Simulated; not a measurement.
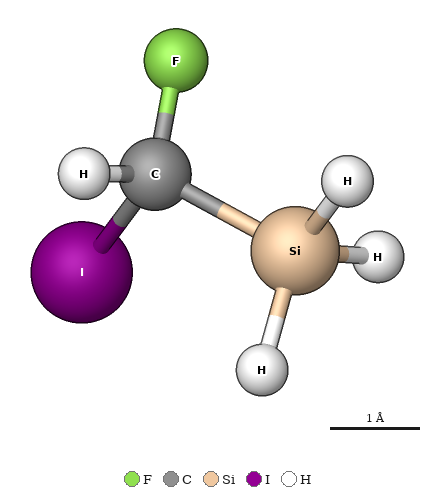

*The starting structure (ball-and-stick view, seen at a tilt).*

CH$_{4}$FISi: molecular dynamics (part 1 of 2)

System: CH$_{4}$FISi, SMILES FC([SiH3])I.
Method: RKS r2SCAN-d3bjatm/def2-SVP.

The geometry comes from this level: PBE0-D4/def2-TZVP.

## The input
```yaml
crystal:
  periodic: [false, false, false]
  atoms:
    - {symbol: F, position_ang: [0.175195, -0.469061, -1.884708]}
    - {symbol: C, position_ang: [-0.193503, 0.336401, -0.843120]}
    - {symbol: Si, position_ang: [0.463795, -0.315959, 0.815986]}
    - {symbol: I, position_ang: [-2.348180, 0.436770, -0.732924]}
    - {symbol: H, position_ang: [0.103467, 1.360317, -1.076049]}
    - {symbol: H, position_ang: [0.082141, 0.660991, 1.863256]}
    - {symbol: H, position_ang: [1.944229, -0.421478, 0.727754]}
    - {symbol: H, position_ang: [-0.135045, -1.645080, 1.074106]}
basis:
  gaussian: {orbitals: def2-SVP}
hamiltonian: {xc: {name: r2SCAN}, dispersion: d3bjatm}
md: {timestep: 1 fs, n_steps: 30, ensemble: nvt_langevin, temperature: 700, initial_velocities: maxwell_boltzmann, friction: 0.01, seed: 719}
```

Run on 4 threads of Intel Xeon @ 2.50GHz, 15 GiB of memory available, shared host.

Run as:
```bash
dft run in.yaml --threads 4 --pin off --events-out ev --progress --plain --max-ram 10444MiB
```

## The program's output
```
Functional definition: r2SCAN
  name "r2SCAN"
  cite "Furness, Kaplan, Ning, Perdew & Sun, J. Phys. Chem. Lett. 11, 8208 (2020) doi:10.1021/acs.jpclett.0c02405"
  cite "Furness, Kaplan, Ning, Perdew & Sun, J. Phys. Chem. Lett. 11, 9248 (2020) doi:10.1021/acs.jpclett.0c03077"
  parent r2scan
  parameter k0 = 0.174
  parameter k1 = 0.065
  parameter a1 = 4.9479
  exchange = r2scan_x(k0 = k0, k1 = k1, a1 = a1)
  correlation = r2scan_c
1050 factors; their error is unknown
mean field evaluation 1: about -19789.9784 eV, gradient 2.8e1 eV
mean field evaluation 2: about -19786.4837 eV, gradient 4.5e1 eV
mean field evaluation 4: about -19792.0243 eV, gradient 9.5e-1 eV
mean field evaluation 8: about -19792.0282 eV, gradient 2.1e-2 eV
mean field evaluation 16: about -19791.9713 eV, gradient 1.3e-5 eV
mean field -19791.97134619 eV, -727.3415314925 hartree, gradient 1.3e-5 eV, S^2 0.000000; 0 other end points of the search recorded, 0 dependent functions left out
the calculation of the forces begins
reference -19791.97135487 eV, -727.3415318115 hartree; 29, 29 occupied and 63, 63 virtual orbitals, 1050 factors
md step     0: t =     0.00 fs  T =   612.5 K  F+E_penalty+E_count = -19792.02294829 eV  E_kin = 0.633374 eV  (26 SCF iters)
these checks for a lower state are left out or cut short: starts, cluster_reference, orbital_swaps, neighbouring_geometries, increment
1050 factors; their error is unknown
mean field -19791.95328094 eV, -727.3408676066 hartree, gradient 2.0e-5 eV, S^2 0.000000; 0 other end points of the search recorded, 0 dependent functions left out
the calculation of the forces begins
reference -19791.95328961 eV, -727.3408679256 hartree; 29, 29 occupied and 63, 63 virtual orbitals, 1050 factors
md step     1: t =     1.00 fs  T =   621.3 K  F+E_penalty+E_count = -19792.00486045 eV  E_kin = 0.642489 eV  (29 SCF iters, 3 dispersion substeps)
[... from here on the SCF iterations and repeated set-up lines of each step are left out, up to the last step ...]
md step     2: t =     2.00 fs  T =   599.6 K  F+E_penalty+E_count = -19791.95152511 eV  E_kin = 0.620078 eV  (29 SCF iters, 3 dispersion substeps)
md step     3: t =     3.00 fs  T =   588.7 K  F+E_penalty+E_count = -19791.88029966 eV  E_kin = 0.608802 eV  (29 SCF iters, 3 dispersion substeps)
md step     4: t =     4.00 fs  T =   511.9 K  F+E_penalty+E_count = -19791.82372059 eV  E_kin = 0.529344 eV  (29 SCF iters, 3 dispersion substeps)
md step     5: t =     5.00 fs  T =   510.0 K  F+E_penalty+E_count = -19791.79955118 eV  E_kin = 0.527355 eV  (29 SCF iters, 3 dispersion substeps)
md step     6: t =     6.00 fs  T =   535.9 K  F+E_penalty+E_count = -19791.78594740 eV  E_kin = 0.554211 eV  (29 SCF iters, 3 dispersion substeps)
md step     7: t =     7.00 fs  T =   568.7 K  F+E_penalty+E_count = -19791.76129448 eV  E_kin = 0.588113 eV  (29 SCF iters, 3 dispersion substeps)
md step     8: t =     8.00 fs  T =   511.8 K  F+E_penalty+E_count = -19791.72407755 eV  E_kin = 0.529274 eV  (29 SCF iters, 3 dispersion substeps)
md step     9: t =     9.00 fs  T =   507.0 K  F+E_penalty+E_count = -19791.68594596 eV  E_kin = 0.524253 eV  (29 SCF iters, 3 dispersion substeps)
md step    10: t =    10.00 fs  T =   443.8 K  F+E_penalty+E_count = -19791.65901986 eV  E_kin = 0.458944 eV  (29 SCF iters, 3 dispersion substeps)
md step    11: t =    11.00 fs  T =   405.9 K  F+E_penalty+E_count = -19791.65603498 eV  E_kin = 0.419703 eV  (29 SCF iters, 3 dispersion substeps)
md step    12: t =    12.00 fs  T =   470.8 K  F+E_penalty+E_count = -19791.68197106 eV  E_kin = 0.486799 eV  (29 SCF iters, 3 dispersion substeps)
md step    13: t =    13.00 fs  T =   471.4 K  F+E_penalty+E_count = -19791.71884099 eV  E_kin = 0.487460 eV  (29 SCF iters, 3 dispersion substeps)
md step    14: t =    14.00 fs  T =   515.0 K  F+E_penalty+E_count = -19791.74346461 eV  E_kin = 0.532513 eV  (30 SCF iters, 3 dispersion substeps)
md step    15: t =    15.00 fs  T =   472.4 K  F+E_penalty+E_count = -19791.73700617 eV  E_kin = 0.488474 eV  (29 SCF iters, 3 dispersion substeps)
md step    16: t =    16.00 fs  T =   473.8 K  F+E_penalty+E_count = -19791.70711820 eV  E_kin = 0.489926 eV  (29 SCF iters, 3 dispersion substeps)
md step    17: t =    17.00 fs  T =   449.6 K  F+E_penalty+E_count = -19791.66530292 eV  E_kin = 0.464934 eV  (27 SCF iters, 3 dispersion substeps)
md step    18: t =    18.00 fs  T =   393.5 K  F+E_penalty+E_count = -19791.62496703 eV  E_kin = 0.406943 eV  (30 SCF iters, 3 dispersion substeps)
md step    19: t =    19.00 fs  T =   354.6 K  F+E_penalty+E_count = -19791.59475807 eV  E_kin = 0.366688 eV  (30 SCF iters, 3 dispersion substeps)
md step    20: t =    20.00 fs  T =   346.2 K  F+E_penalty+E_count = -19791.58434929 eV  E_kin = 0.357964 eV  (31 SCF iters, 3 dispersion substeps)
md step    21: t =    21.00 fs  T =   435.0 K  F+E_penalty+E_count = -19791.60045734 eV  E_kin = 0.449853 eV  (31 SCF iters, 3 dispersion substeps)
md step    22: t =    22.00 fs  T =   507.1 K  F+E_penalty+E_count = -19791.61119833 eV  E_kin = 0.524394 eV  (31 SCF iters, 3 dispersion substeps)
md step    23: t =    23.00 fs  T =   503.7 K  F+E_penalty+E_count = -19791.58585806 eV  E_kin = 0.520852 eV  (30 SCF iters, 3 dispersion substeps)
md step    24: t =    24.00 fs  T =   506.1 K  F+E_penalty+E_count = -19791.53080239 eV  E_kin = 0.523352 eV  (30 SCF iters, 3 dispersion substeps)
md step    25: t =    25.00 fs  T =   376.0 K  F+E_penalty+E_count = -19791.47718748 eV  E_kin = 0.388804 eV  (31 SCF iters, 3 dispersion substeps)
md step    26: t =    26.00 fs  T =   356.5 K  F+E_penalty+E_count = -19791.44989470 eV  E_kin = 0.368610 eV  (31 SCF iters, 3 dispersion substeps)
md step    27: t =    27.00 fs  T =   301.7 K  F+E_penalty+E_count = -19791.44735365 eV  E_kin = 0.312010 eV  (30 SCF iters, 3 dispersion substeps)
md step    28: t =    28.00 fs  T =   342.1 K  F+E_penalty+E_count = -19791.45925629 eV  E_kin = 0.353809 eV  (30 SCF iters, 3 dispersion substeps)
md step    29: t =    29.00 fs  T =   384.3 K  F+E_penalty+E_count = -19791.46561537 eV  E_kin = 0.397423 eV  (30 SCF iters, 3 dispersion substeps)
these checks for a lower state are left out or cut short: starts, cluster_reference, orbital_swaps, neighbouring_geometries, increment
1050 factors; their error is unknown
mean field -19791.39706911 eV, -727.3204271990 hartree, gradient 2.4e-5 eV, S^2 0.000000; 0 other end points of the search recorded, 0 dependent functions left out
the calculation of the forces begins
reference -19791.39707766 eV, -727.3204275131 hartree; 29, 29 occupied and 63, 63 virtual orbitals, 1050 factors
1050 factors; their error is unknown
mean field evaluation 256: about -19791.4537 eV, gradient 3.2e-2 eV
mean field -19791.39706911 eV, -727.3204271990 hartree, gradient 2.4e-5 eV, S^2 0.000000; 1 other end points of the search recorded, 0 dependent functions left out
the calculation of the forces begins
reference -19791.39707766 eV, -727.3204275131 hartree; 29, 29 occupied and 63, 63 virtual orbitals, 1050 factors
md step    30: t =    30.00 fs  T =   392.2 K  F+E_penalty+E_count = -19791.44820457 eV  E_kin = 0.405530 eV  (28 SCF iters, 3 dispersion substeps)
```

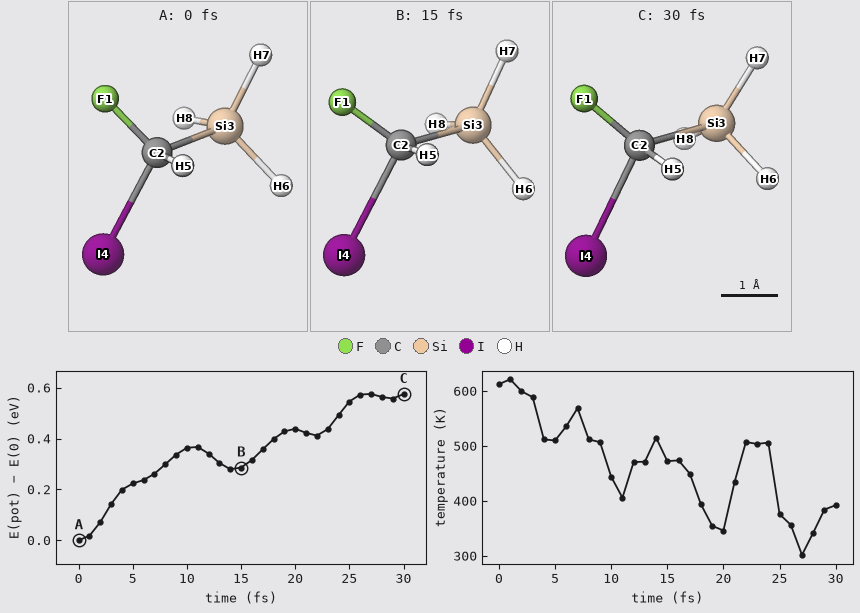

*Frames of the molecular dynamics (ball-and-stick, seen at a tilt) above the curves, on which the letters mark them.*

The trajectory kept here has 31 frames over 30 fs. The temperature starts at 612 K, ranges from 302 to 621 K and averages 412 K over the second half. The potential energy ends 0.575 eV above its first value. After an unweighted best fit of the last frame on the first, the root-mean-square displacement is 0.25 Å, and H6 has moved furthest (0.40 Å).

```
Total energy: -19791.44821312 eV, -727.3223067067 hartree
Atom 0 at     0.178183    -0.263017    -2.062344 Å, force     0.272538     0.505878     0.603978 eV/Å
Atom 1 at    -0.117387     0.344314    -0.891016 Å, force    -0.577104    -0.849413     1.357330 eV/Å
Atom 2 at     0.591055    -0.263762     0.918213 Å, force    -1.745521     1.007155    -1.964067 eV/Å
Atom 3 at    -2.396327     0.414486    -0.724852 Å, force     0.406576    -0.199579     0.110907 eV/Å
Atom 4 at    -0.008442     1.433725    -0.842508 Å, force     0.542851     0.195367    -0.885577 eV/Å
Atom 5 at     0.324279     1.054173     1.511208 Å, force    -0.469477     0.154532     0.670182 eV/Å
Atom 6 at     2.023307    -0.221850     0.933411 Å, force     1.244021    -0.706414    -0.097410 eV/Å
Atom 7 at    -0.220986    -1.409365     1.395540 Å, force     0.326117    -0.107526     0.204657 eV/Å
Dipole moment:     0.394962    -0.003324     0.324032 e Å
```

## Trajectory as extended XYZ (Å, eV, eV/Å), 31 frames, from step=0 to step=30
```
8
Properties=species:S:1:pos:R:3:forces:R:3 step=0 time_fs=0.0 energy=-19792.02295 temperature=612.5
F     0.1752   -0.4691   -1.8847    0.0736  -0.0907  -0.0006
C    -0.1935    0.3364   -0.8431    0.2750  -0.2750  -0.0889
Si    0.4638   -0.3160    0.8160    0.0632  -0.0208   0.0230
I    -2.3482    0.4368   -0.7329   -0.5758   0.0551   0.0066
H     0.1035    1.3603   -1.0760    0.1079   0.3835  -0.0531
H     0.0821    0.6610    1.8633   -0.0254   0.0798   0.1107
H     1.9442   -0.4215    0.7278    0.1219  -0.0149  -0.0147
H    -0.1350   -1.6451    1.0741   -0.0404  -0.1170   0.0170
8
Properties=species:S:1:pos:R:3:forces:R:3 step=1 time_fs=1.0 energy=-19792.00486 temperature=621.3
F     0.1654   -0.4635   -1.8917    0.1718   0.0062  -0.0227
C    -0.1866    0.3334   -0.8433    0.1633  -0.1749   0.1406
Si    0.4700   -0.3110    0.8191    0.3045   0.1965  -0.0702
I    -2.3494    0.4355   -0.7330   -0.4514   0.0849   0.0237
H     0.1238    1.3661   -1.0282    0.0476   0.2826  -0.2661
H     0.0763    0.6493    1.8728   -0.0046   0.1735   0.1104
H     1.9510   -0.4505    0.7436    0.0925   0.0942  -0.0336
H    -0.1040   -1.6176    1.0808   -0.3237  -0.6630   0.1179
8
Properties=species:S:1:pos:R:3:forces:R:3 step=2 time_fs=2.0 energy=-19791.95153 temperature=599.6
F     0.1552   -0.4576   -1.8982    0.2830   0.0945  -0.0634
C    -0.1785    0.3307   -0.8437    0.0884   0.1155   0.3662
Si    0.4760   -0.3063    0.8222    0.5136   0.4640  -0.1394
I    -2.3508    0.4349   -0.7331   -0.3207   0.1170   0.0417
H     0.1478    1.3762   -0.9797   -0.0750  -0.0056  -0.4635
H     0.0711    0.6435    1.8806    0.0269   0.2265   0.0799
H     1.9557   -0.4798    0.7585    0.0876   0.1997  -0.0520
H    -0.0751   -1.5925    1.0891   -0.6039  -1.2115   0.2305
8
Properties=species:S:1:pos:R:3:forces:R:3 step=3 time_fs=3.0 energy=-19791.88030 temperature=588.7
F     0.1457   -0.4514   -1.9048    0.3987   0.1622  -0.1018
C    -0.1687    0.3285   -0.8441    0.0243   0.5125   0.5641
Si    0.4824   -0.3014    0.8251    0.5605   0.6174  -0.0971
I    -2.3523    0.4346   -0.7333   -0.1841   0.1464   0.0628
H     0.1723    1.3890   -0.9374   -0.2288  -0.3907  -0.6385
H     0.0665    0.6421    1.8913    0.0767   0.2156  -0.0167
H     1.9560   -0.5104    0.7765    0.1561   0.2983  -0.0793
H    -0.0492   -1.5771    1.1007   -0.8034  -1.5616   0.3065
8
Properties=species:S:1:pos:R:3:forces:R:3 step=4 time_fs=4.0 energy=-19791.82372 temperature=511.9
F     0.1372   -0.4446   -1.9127    0.4927   0.2235  -0.0735
C    -0.1586    0.3261   -0.8431   -0.0485   0.8544   0.6444
Si    0.4885   -0.2960    0.8280    0.4414   0.4259   0.0731
I    -2.3541    0.4345   -0.7334   -0.0525   0.1703   0.0865
H     0.1943    1.3994   -0.9048   -0.3675  -0.7160  -0.7732
H     0.0626    0.6424    1.9052    0.1365   0.1665  -0.1515
H     1.9548   -0.5398    0.7933    0.2321   0.3862  -0.1035
H    -0.0307   -1.5768    1.1157   -0.8342  -1.5107   0.2977
8
Properties=species:S:1:pos:R:3:forces:R:3 step=5 time_fs=5.0 energy=-19791.79955 temperature=510.0
F     0.1297   -0.4369   -1.9218    0.5601   0.2745   0.0217
C    -0.1495    0.3234   -0.8404   -0.1609   0.9702   0.6036
Si    0.4938   -0.2905    0.8316    0.2314  -0.1689   0.3311
I    -2.3560    0.4341   -0.7336    0.0634   0.1888   0.1126
H     0.2113    1.4004   -0.8815   -0.4371  -0.8072  -0.8665
H     0.0574    0.6443    1.9179    0.1942   0.1144  -0.2757
H     1.9561   -0.5667    0.8088    0.2339   0.4661  -0.1190
H    -0.0240   -1.5924    1.1344   -0.6852  -1.0380   0.1922
8
Properties=species:S:1:pos:R:3:forces:R:3 step=6 time_fs=6.0 energy=-19791.78595 temperature=535.9
F     0.1232   -0.4299   -1.9316    0.6075   0.3075   0.1551
C    -0.1409    0.3197   -0.8371   -0.3018   0.9049   0.4804
Si    0.4990   -0.2847    0.8363    0.0316  -0.9837   0.6087
I    -2.3581    0.4331   -0.7339    0.1718   0.2024   0.1398
H     0.2246    1.3929   -0.8680   -0.4494  -0.7095  -0.9138
H     0.0504    0.6479    1.9270    0.2436   0.0746  -0.3684
H     1.9629   -0.5893    0.8266    0.1285   0.5438  -0.1299
H    -0.0269   -1.6193    1.1561   -0.4318  -0.3399   0.0282
8
Properties=species:S:1:pos:R:3:forces:R:3 step=7 time_fs=7.0 energy=-19791.76129 temperature=568.7
F     0.1171   -0.4231   -1.9425    0.6346   0.3220   0.3333
C    -0.1325    0.3152   -0.8328   -0.4776   0.6866   0.2454
Si    0.5047   -0.2791    0.8413   -0.0231  -1.7473   0.8440
I    -2.3605    0.4320   -0.7336    0.2754   0.2093   0.1693
H     0.2340    1.3781   -0.8652   -0.4050  -0.4405  -0.9074
H     0.0430    0.6545    1.9311    0.2843   0.0402  -0.4294
H     1.9795   -0.6044    0.8431   -0.1161   0.6216  -0.1334
H    -0.0361   -1.6482    1.1745   -0.1725   0.3081  -0.1218
8
Properties=species:S:1:pos:R:3:forces:R:3 step=8 time_fs=8.0 energy=-19791.72408 temperature=511.8
F     0.1117   -0.4153   -1.9533    0.6489   0.3028   0.5165
C    -0.1244    0.3106   -0.8277   -0.7013   0.3054  -0.0473
Si    0.5105   -0.2737    0.8462    0.0426  -2.3537   0.9526
I    -2.3631    0.4311   -0.7328    0.3701   0.2120   0.1991
H     0.2398    1.3572   -0.8700   -0.2972   0.0210  -0.8646
H     0.0394    0.6621    1.9267    0.2914   0.0604  -0.4045
H     2.0001   -0.6119    0.8549   -0.3893   0.6831  -0.1301
H    -0.0477   -1.6705    1.1883    0.0348   0.7691  -0.2217
8
Properties=species:S:1:pos:R:3:forces:R:3 step=9 time_fs=9.0 energy=-19791.68595 temperature=507.0
F     0.1075   -0.4071   -1.9631    0.6554   0.2244   0.6543
C    -0.1166    0.3060   -0.8234   -0.8912  -0.0010  -0.3345
Si    0.5166   -0.2690    0.8513    0.1105  -2.8087   0.9268
I    -2.3658    0.4300   -0.7317    0.4495   0.2116   0.2264
H     0.2442    1.3390   -0.8854   -0.2009   0.4294  -0.7637
H     0.0416    0.6713    1.9135    0.2588   0.1452  -0.2903
H     2.0174   -0.6135    0.8629   -0.5796   0.7105  -0.1232
H    -0.0604   -1.6851    1.2042    0.1977   1.0886  -0.2958
```

The run behind this (8 atoms in its input) needed 42 s of wall time on 4 threads of Intel Xeon Platinum 8175M. The machine was shared, and the program was a development build.
